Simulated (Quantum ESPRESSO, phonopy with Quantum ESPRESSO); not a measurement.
# Grüneisen parameters and expansion of AlP (F-43m), part 7 of 8

Aim: how the vibrations of AlP shift with volume, and the expansion that follows.

What experiment has found for this phase:
- heat capacity C_P per formula unit 42 J/mol/K and bulk modulus 86 GPa near room temperature (given in “High-Throughput Prediction of Finite-Temperature Properties using the Quasi-Harmonic Approximation”, 2016, arXiv:1603.06924)

Quantum ESPRESSO 7.5; DFT LDA, scalar-relativistic, plane waves, GBRV ultrasoft pseudopotentials.

So far. Step 13 (Self-consistent run, V/V0 0.985): The run ends at a pressure of 1.40 GPa. Step 14 (Born charges and dielectric tensor): The Born charges sum to zero within 0.053 e; the rest is removed before use. Acoustic frequencies in this log differ from zero by the error of the sum rule, which ph.x does not impose.

The database entry behind the starting cell differs from later determinations by our own check (0.1 to 0.3 % short, probably kX units), so it need not match the best structure at ambient conditions.

**16. Lattice dynamics at this volume, V/V0 0.985**

This step: DFT LDA, scalar-relativistic, plane waves, GBRV ultrasoft pseudopotentials (phonopy with Quantum ESPRESSO 4.10.0 / 7.5).

It took 10 min on 8 threads of Arm Neoverse V2, shared host.

Phonopy, LO-TO term from ph.x's tensors. Phonon branches along the path, in cm⁻¹:

```
    point  branch 1  branch 2  branch 3  branch 4  branch 5  branch 6
        Γ         0         0         0       450       450       502
        X       137       137       366       413       419       419
        U       136       187       336       381       423       444
jump to K       136       187       336       381       423       444
        Γ         0         0         0       450       450       502
        L       103       103       340       410       435       435
        W       170       171       334       374       433       435
        X       137       137       366       413       419       419
```

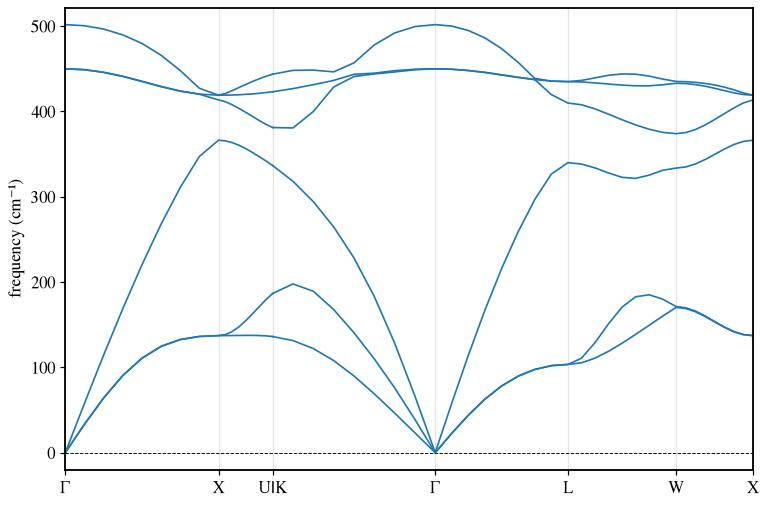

Phonon branches along the path.

No mode is imaginary beyond numerical noise along the path. The highest zone-centre mode (no LO–TO term) moved by +1.8 % for a volume change of -1.5 %.

The time given is that of the 2 pw.x runs on displaced cells behind this step.

**17. Ground state at this cell, V/V0 1.03**

A tight ground state at this cell gives the energy of this member; its pressure is the stress at this cutoff, which can carry an offset from the finite basis.

This step: DFT LDA, scalar-relativistic, plane waves, GBRV ultrasoft pseudopotentials (Quantum ESPRESSO 7.5).

System of this step: AlP. The structure is cubic, space group F-43m (No. 216). The conventional cell has a = 5.486 Å, b = 5.486 Å, c = 5.486 Å, α = 90.00°, β = 90.00°, γ = 90.00°. Nearest to Al lie 4 P at 2.38 Å. Nearest to P lie 4 Al at 2.38 Å. Farther neighbours are not listed.

File scf.in:

```
 &control
    calculation='scf',
    prefix='x',
    outdir='./tmp',
    pseudo_dir='./pseudo',
    tprnfor=.true.,
    tstress=.true.,
 /
 &system
    ibrav=0,
    nat=2,
    ntyp=2,
    ecutwfc=40.0,
    ecutrho=240.0,
    occupations='fixed',
    nbnd=6,
 /
 &electrons
    conv_thr=1.0d-12,
    mixing_beta=0.7,
    electron_maxstep=100,
 /
ATOMIC_SPECIES
 Al     26.9815  Al.upf
 P      30.9738  P.upf
CELL_PARAMETERS angstrom
     0.000000000    2.743123296    2.743123296
     2.743123296    0.000000000    2.743123296
     2.743123296    2.743123296    0.000000000
ATOMIC_POSITIONS crystal
 Al     0.000000000   0.000000000   0.000000000
 P      0.250000000   0.250000000   0.250000000
K_POINTS automatic
 8 8 8 0 0 0
```

On the command line:

```
$ OMP_NUM_THREADS=1 mpirun -n 8 pw.x -nk 8 -in scf.in > scf.out
```

The program printed:

```text
[banner, memory and clock lines left out]
Program PWSCF v.7.5

     Message from routine setup:
     using ibrav=0 with symmetry is DISCOURAGED, use correct ibrav instead

     G-vector sticks info

     bravais-lattice index     =            0
     lattice parameter (alat)  =       7.3309  a.u.
     unit-cell volume          =     278.5881 (a.u.)^3
     number of atoms/cell      =            2
     number of atomic types    =            2
     number of electrons       =         8.00
[...]
atom    2 type  2   force =     0.00000000    0.00000000    0.00000000

     Total force =     0.000000     Total SCF correction =     0.000000

     Computing stress (Cartesian axis) and pressure

          total   stress  (Ry/bohr**3)                   (kbar)     P=      -25.04
[...]
-0.00000000  -0.00017021   0.00000000           -0.00      -25.04        0.00
  -0.00000000   0.00000000  -0.00017021           -0.00        0.00      -25.04

     XML data file, charge density, pseudopotentials, collected wavefunctions
[key lines of the parts left out:]
!    total energy              =     -22.29263600 Ry
convergence has been achieved in  11 iterations
```

Elapsed: 1.7 s, on 8 MPI ranks; 13 s of CPU time.

The run ends at a pressure of -2.50 GPa.

**18. Zone-centre response**

In a polar crystal the Born charges and ε∞ give the long-range dipole term that a finite supercell misses. They are those of this k-mesh and were not tested on a denser one; where the gap is small they converge slowly, and the LO modes with them.

File ph.in:

```
phonons
 &inputph
    prefix='x',
    outdir='./tmp',
    fildyn='x.dyn',
    tr2_ph=1.0d-18,
    epsil=.true.,
 /
0.000000000 0.000000000 0.000000000
```

scf.in is that of step 17.

On the command line:

```
$ OMP_NUM_THREADS=1 mpirun -n 8 ph.x -nk 8 -in ph.in > ph.out
```

The program printed:

```text
[banner, memory and clock lines left out]
Program PHONON v.7.5

     ./tmp/x.save/

     IMPORTANT: XC functional enforced from input :
     Exchange-correlation= PZ
                           (   1   1   0   0   0   0   0)
     Any further DFT definition will be discarded
     Please, verify this is what you really want

     G-vector sticks info

     Reading collected, re-writing distributed wavefunctions in ./tmp/

     Number and degeneracy of irreps per q-point
       N         xq(1)         xq(2)         xq(3)   N irreps
[...]
freq (    1) =      -0.163085 [THz] =      -5.439937 [cm-1]
     freq (    2) =      -0.163085 [THz] =      -5.439937 [cm-1]
     freq (    3) =      -0.163085 [THz] =      -5.439937 [cm-1]
     freq (    4) =      12.769184 [THz] =     425.934116 [cm-1]
     freq (    5) =      12.769184 [THz] =     425.934116 [cm-1]
     freq (    6) =      12.769184 [THz] =     425.934116 [cm-1]
 **************************************************************************

     Mode symmetry, T_d (-43m)  point group:

     freq (   1-   3) =         -5.4  [cm-1]   --> T_2  G_15 P_4   I+R
     freq (   4-   6) =        425.9  [cm-1]   --> T_2  G_15 P_4   I+R
```

Elapsed: 15 s, on 8 MPI ranks; 2 min of CPU time.

The Born charges sum to zero within 0.052 e; the rest is removed before use. Acoustic frequencies in this log differ from zero by the error of the sum rule, which ph.x does not impose.

**19. Forces on a displaced cell**

One atom (for the harmonic constants) or a pair of atoms (for the cubic ones) is moved by a few hundredths of an ångström; the forces on all atoms give a column of force constants. The threshold is tight because the forces are small.

System of this step: AlP. The cell holds 54 atoms: 27 Al and 27 P. Its edges and angles: a = 11.638 Å, b = 11.638 Å, c = 11.638 Å, α = 60.0°, β = 60.0°, γ = 60.0°. It derives from AlP, repeated 3×3×3.

File disp-00001.in:

```
 &control
    calculation='scf',
    prefix='x',
    outdir='./tmp',
    pseudo_dir='./pseudo',
    tprnfor=.true.,
    disk_io='none',
 /
 &system
    ibrav=0,
    nat=54,
    ntyp=2,
    ecutwfc=40.0,
    ecutrho=240.0,
    occupations='fixed',
    nbnd=110,
 /
 &electrons
    conv_thr=1.0d-11,
    mixing_beta=0.7,
    electron_maxstep=100,
 /
ATOMIC_SPECIES
 Al     26.9815  Al.upf
 P      30.9738  P.upf
CELL_PARAMETERS angstrom
     0.000000000    8.229369887    8.229369887
     8.229369887    0.000000000    8.229369887
     8.229369887    8.229369887    0.000000000
ATOMIC_POSITIONS crystal
 Al     0.001718496   0.000000000   0.000000000
 Al     0.333333333   0.000000000   0.000000000
 Al     0.666666667   0.000000000   0.000000000
 Al     0.000000000   0.333333333   0.000000000
 Al     0.333333333   0.333333333   0.000000000
 Al     0.666666667   0.333333333   0.000000000
 Al     0.000000000   0.666666667   0.000000000
 Al     0.333333333   0.666666667   0.000000000
 Al     0.666666667   0.666666667   0.000000000
 Al     0.000000000   0.000000000   0.333333333
 Al     0.333333333   0.000000000   0.333333333
 Al     0.666666667   0.000000000   0.333333333
 Al     0.000000000   0.333333333   0.333333333
 Al     0.333333333   0.333333333   0.333333333
 Al     0.666666667   0.333333333   0.333333333
 Al     0.000000000   0.666666667   0.333333333
 Al     0.333333333   0.666666667   0.333333333
 Al     0.666666667   0.666666667   0.333333333
 Al     0.000000000   0.000000000   0.666666667
 Al     0.333333333   0.000000000   0.666666667
 Al     0.666666667   0.000000000   0.666666667
 Al     0.000000000   0.333333333   0.666666667
 Al     0.333333333   0.333333333   0.666666667
 Al     0.666666667   0.333333333   0.666666667
 Al     0.000000000   0.666666667   0.666666667
 Al     0.333333333   0.666666667   0.666666667
 Al     0.666666667   0.666666667   0.666666667
 P      0.083333333   0.083333333   0.083333333
 P      0.416666667   0.083333333   0.083333333
 P      0.750000000   0.083333333   0.083333333
 P      0.083333333   0.416666667   0.083333333
 P      0.416666667   0.416666667   0.083333333
 P      0.750000000   0.416666667   0.083333333
 P      0.083333333   0.750000000   0.083333333
 P      0.416666667   0.750000000   0.083333333
 P      0.750000000   0.750000000   0.083333333
 P      0.083333333   0.083333333   0.416666667
 P      0.416666667   0.083333333   0.416666667
 P      0.750000000   0.083333333   0.416666667
 P      0.083333333   0.416666667   0.416666667
 P      0.416666667   0.416666667   0.416666667
 P      0.750000000   0.416666667   0.416666667
 P      0.083333333   0.750000000   0.416666667
 P      0.416666667   0.750000000   0.416666667
 P      0.750000000   0.750000000   0.416666667
 P      0.083333333   0.083333333   0.750000000
 P      0.416666667   0.083333333   0.750000000
 P      0.750000000   0.083333333   0.750000000
 P      0.083333333   0.416666667   0.750000000
 P      0.416666667   0.416666667   0.750000000
 P      0.750000000   0.416666667   0.750000000
 P      0.083333333   0.750000000   0.750000000
 P      0.416666667   0.750000000   0.750000000
 P      0.750000000   0.750000000   0.750000000
K_POINTS automatic
 2 2 2 0 0 0
```

On the command line:

```
$ OMP_NUM_THREADS=1 mpirun -n 4 pw.x -nk 4 -in disp-00001.in > disp-00001.out
```

The program printed:

```text
[banner, memory and clock lines left out]
Program PWSCF v.7.5

     Message from routine setup:
     using ibrav=0 with symmetry is DISCOURAGED, use correct ibrav instead

     G-vector sticks info

     bravais-lattice index     =            0
     lattice parameter (alat)  =      21.9928  a.u.
     unit-cell volume          =    7521.8791 (a.u.)^3
     number of atoms/cell      =           54
     number of atomic types    =            2
     number of electrons       =       216.00
[...]
atom    1 type  1   force =    -0.00021544   -0.00575128   -0.00575128
     atom    2 type  1   force =    -0.00017017    0.00039161    0.00039161
     atom    3 type  1   force =     0.00017388    0.00038620    0.00038620
[...]
atom   53 type  2   force =     0.00003496    0.00000838    0.00000838
     atom   54 type  2   force =     0.00000005   -0.00001113   -0.00001113

     Total force =     0.009904     Total SCF correction =     0.000002
     Message from routine punch:
     Nothing written, as per user request (disk_io='none')
[key lines of the parts left out:]
!    total energy              =    -601.88422704 Ry
convergence has been achieved in  16 iterations
```

Wall time 9.9 min (4 MPI ranks).

**20. Lattice dynamics at this volume, V/V0 1.03**

This step: DFT LDA, scalar-relativistic, plane waves, GBRV ultrasoft pseudopotentials (phonopy with Quantum ESPRESSO 4.10.0 / 7.5).

Wall time 10 min (8 threads).

No mode is imaginary beyond numerical noise along the path. The highest zone-centre mode (no LO–TO term) moved by -3.5 % for a volume change of +3.0 %.

The time given is that of the 2 pw.x runs on displaced cells behind this step.

**21. Self-consistent run, V/V0 0.97**

A tight ground state at this cell gives the energy of this member; its pressure is the stress at this cutoff, which can carry an offset from the finite basis.

This step: DFT LDA, scalar-relativistic, plane waves, GBRV ultrasoft pseudopotentials (Quantum ESPRESSO 7.5).

System of this step: AlP. The structure is cubic, space group F-43m (No. 216). The conventional cell has a = 5.378 Å, b = 5.378 Å, c = 5.378 Å, α = 90.00°, β = 90.00°, γ = 90.00°. Nearest to Al lie 4 P at 2.33 Å. Nearest to P lie 4 Al at 2.33 Å. Farther neighbours are not listed.

Edit scf.in of step 18 so:

```diff
@@ -26,5 +26,5 @@
 CELL_PARAMETERS angstrom
-     0.000000000    2.743123296    2.743123296
-     2.743123296    0.000000000    2.743123296
-     2.743123296    2.743123296    0.000000000
+     0.000000000    2.688789674    2.688789674
+     2.688789674    0.000000000    2.688789674
+     2.688789674    2.688789674    0.000000000
 ATOMIC_POSITIONS crystal
```

On the command line:

```
$ OMP_NUM_THREADS=1 mpirun -n 8 pw.x -nk 8 -in scf.in > scf.out
```

The program printed:

```text
[banner, memory and clock lines left out]
Program PWSCF v.7.5

     Message from routine setup:
     using ibrav=0 with symmetry is DISCOURAGED, use correct ibrav instead

     G-vector sticks info

     bravais-lattice index     =            0
     lattice parameter (alat)  =       7.1857  a.u.
     unit-cell volume          =     262.3597 (a.u.)^3
     number of atoms/cell      =            2
     number of atomic types    =            2
     number of electrons       =         8.00
[...]
atom    2 type  2   force =     0.00000000    0.00000000    0.00000000

     Total force =     0.000000     Total SCF correction =     0.000000

     Computing stress (Cartesian axis) and pressure

          total   stress  (Ry/bohr**3)                   (kbar)     P=       29.19
[...]
-0.00000000   0.00019846   0.00000000           -0.00       29.19        0.00
   0.00000000   0.00000000   0.00019846            0.00        0.00       29.19

     XML data file, charge density, pseudopotentials, collected wavefunctions
[key lines of the parts left out:]
!    total energy              =     -22.29253595 Ry
convergence has been achieved in  11 iterations
```

The job ended after 1.7 s (8 MPI ranks; 13 s of CPU time).

The run ends at a pressure of 2.92 GPa.

**22. Zone-centre response**

In a polar crystal the Born charges and ε∞ give the long-range dipole term that a finite supercell misses. They are those of this k-mesh and were not tested on a denser one; where the gap is small they converge slowly, and the LO modes with them.

ph.in is that of step 18.

scf.in is that of step 21.

On the command line:

```
$ OMP_NUM_THREADS=1 mpirun -n 8 ph.x -nk 8 -in ph.in > ph.out
```

The program printed:

```text
[banner, memory and clock lines left out]
Program PHONON v.7.5

     ./tmp/x.save/

     IMPORTANT: XC functional enforced from input :
     Exchange-correlation= PZ
                           (   1   1   0   0   0   0   0)
     Any further DFT definition will be discarded
     Please, verify this is what you really want

     G-vector sticks info

     Reading collected, re-writing distributed wavefunctions in ./tmp/

     Number and degeneracy of irreps per q-point
       N         xq(1)         xq(2)         xq(3)   N irreps
[...]
freq (    1) =      -0.329628 [THz] =     -10.995199 [cm-1]
     freq (    2) =      -0.329628 [THz] =     -10.995199 [cm-1]
     freq (    3) =      -0.329628 [THz] =     -10.995199 [cm-1]
     freq (    4) =      13.730474 [THz] =     457.999315 [cm-1]
     freq (    5) =      13.730474 [THz] =     457.999315 [cm-1]
     freq (    6) =      13.730474 [THz] =     457.999315 [cm-1]
 **************************************************************************

     Mode symmetry, T_d (-43m)  point group:

     freq (   1-   3) =        -11.0  [cm-1]   --> T_2  G_15 P_4   I+R
     freq (   4-   6) =        458.0  [cm-1]   --> T_2  G_15 P_4   I+R
```

Run time: 13 s. Hardware: 8 MPI ranks; 1.8 min of CPU time.

ε∞:

```
8.59 0.00 0.00
0.00 8.59 0.00
0.00 0.00 8.59
```

The Born charges sum to zero within 0.053 e; the rest is removed before use. Acoustic frequencies in this log differ from zero by the error of the sum rule, which ph.x does not impose.

**23. A displaced supercell**

One atom (for the harmonic constants) or a pair of atoms (for the cubic ones) is moved by a few hundredths of an ångström; the forces on all atoms give a column of force constants. The threshold is tight because the forces are small.

System of this step: AlP. The cell holds 54 atoms: 27 Al and 27 P. Its edges and angles: a = 11.408 Å, b = 11.408 Å, c = 11.408 Å, α = 60.0°, β = 60.0°, γ = 60.0°. It derives from AlP, repeated 3×3×3.

Edit disp-00001.in of step 19 so:

```diff
@@ -26,7 +26,7 @@
 CELL_PARAMETERS angstrom
-     0.000000000    8.229369887    8.229369887
-     8.229369887    0.000000000    8.229369887
-     8.229369887    8.229369887    0.000000000
+     0.000000000    8.066369021    8.066369021
+     8.066369021    0.000000000    8.066369021
+     8.066369021    8.066369021    0.000000000
 ATOMIC_POSITIONS crystal
- Al     0.001718496   0.000000000   0.000000000
+ Al     0.001753222   0.000000000   0.000000000
  Al     0.333333333   0.000000000   0.000000000
```

On the command line:

```
$ OMP_NUM_THREADS=1 mpirun -n 4 pw.x -nk 4 -in disp-00001.in > disp-00001.out
```

The program printed:

```text
[banner, memory and clock lines left out]
Program PWSCF v.7.5

     Message from routine setup:
     using ibrav=0 with symmetry is DISCOURAGED, use correct ibrav instead

     G-vector sticks info

     bravais-lattice index     =            0
     lattice parameter (alat)  =      21.5572  a.u.
     unit-cell volume          =    7083.7113 (a.u.)^3
     number of atoms/cell      =           54
     number of atomic types    =            2
     number of electrons       =       216.00
[...]
atom    1 type  1   force =    -0.00025907   -0.00666003   -0.00666003
     atom    2 type  1   force =    -0.00016949    0.00041380    0.00041380
     atom    3 type  1   force =     0.00017313    0.00040805    0.00040805
[...]
atom   53 type  2   force =     0.00003618    0.00000783    0.00000783
     atom   54 type  2   force =     0.00000011   -0.00001191   -0.00001191

     Total force =     0.011635     Total SCF correction =     0.000003
     Message from routine punch:
     Nothing written, as per user request (disk_io='none')
[key lines of the parts left out:]
!    total energy              =    -601.88035501 Ry
convergence has been achieved in  17 iterations
```

Run time: 10 min. Hardware: 4 MPI ranks; 41 min of CPU time.

**24. Phonons, V/V0 0.97**

This step: DFT LDA, scalar-relativistic, plane waves, GBRV ultrasoft pseudopotentials (phonopy with Quantum ESPRESSO 4.10.0 / 7.5).

Elapsed: 10 min, on 8 threads; 82 min of CPU time.

No mode is imaginary beyond numerical noise along the path. The highest zone-centre mode (no LO–TO term) moved by +3.8 % for a volume change of -3.0 %.

The time given is that of the 2 pw.x runs on displaced cells behind this step.

**25. Ground state at this cell, V/V0 1.05**

A tight ground state at this cell gives the energy of this member; its pressure is the stress at this cutoff, which can carry an offset from the finite basis.

This step: DFT LDA, scalar-relativistic, plane waves, GBRV ultrasoft pseudopotentials (Quantum ESPRESSO 7.5).

System of this step: AlP. It takes space group F-43m (No. 216, cubic). The conventional cell has a = 5.522 Å, b = 5.522 Å, c = 5.522 Å, α = 90.00°, β = 90.00°, γ = 90.00°. Al has 4 P at 2.39 Å nearest. P has 4 Al at 2.39 Å nearest. Farther neighbours are not listed.

Edit scf.in of step 22 so:

```diff
@@ -26,5 +26,5 @@
 CELL_PARAMETERS angstrom
-     0.000000000    2.688789674    2.688789674
-     2.688789674    0.000000000    2.688789674
-     2.688789674    2.688789674    0.000000000
+     0.000000000    2.760764445    2.760764445
+     2.760764445    0.000000000    2.760764445
+     2.760764445    2.760764445    0.000000000
 ATOMIC_POSITIONS crystal
```

On the command line:

```
$ OMP_NUM_THREADS=1 mpirun -n 8 pw.x -nk 8 -in scf.in > scf.out
```

The program printed:

```text
[banner, memory and clock lines left out]
Program PWSCF v.7.5

     Message from routine setup:
     using ibrav=0 with symmetry is DISCOURAGED, use correct ibrav instead

     G-vector sticks info

     bravais-lattice index     =            0
     lattice parameter (alat)  =       7.3781  a.u.
     unit-cell volume          =     283.9976 (a.u.)^3
     number of atoms/cell      =            2
     number of atomic types    =            2
     number of electrons       =         8.00
[...]
atom    2 type  2   force =     0.00000000    0.00000000   -0.00000000

     Total force =     0.000000     Total SCF correction =     0.000000

     Computing stress (Cartesian axis) and pressure

          total   stress  (Ry/bohr**3)                   (kbar)     P=      -39.70
[...]
-0.00000000  -0.00026989  -0.00000000           -0.00      -39.70       -0.00
  -0.00000000  -0.00000000  -0.00026989           -0.00       -0.00      -39.70

     XML data file, charge density, pseudopotentials, collected wavefunctions
[key lines of the parts left out:]
!    total energy              =     -22.29144715 Ry
convergence has been achieved in  12 iterations
```

It took 1.7 s on 8 MPI ranks; 13 s of CPU time.

The run ends at a pressure of -3.97 GPa.

(Continued in part 8 of 8.)

[Logs are printed without paths, hosts, clocks, repeated set-up lines and the standing remarks that a program may print on its own settings, such as how far it seeks lower states.]

[Hosts, paths, dates, database ids (printed as entryN), source tags and the programs' standing remarks are cut or masked in the printed files.]

[A step with changed settings may run another functional than the one named; its input shows which.]

[Of the runs on displaced cells, only some may be shown.]
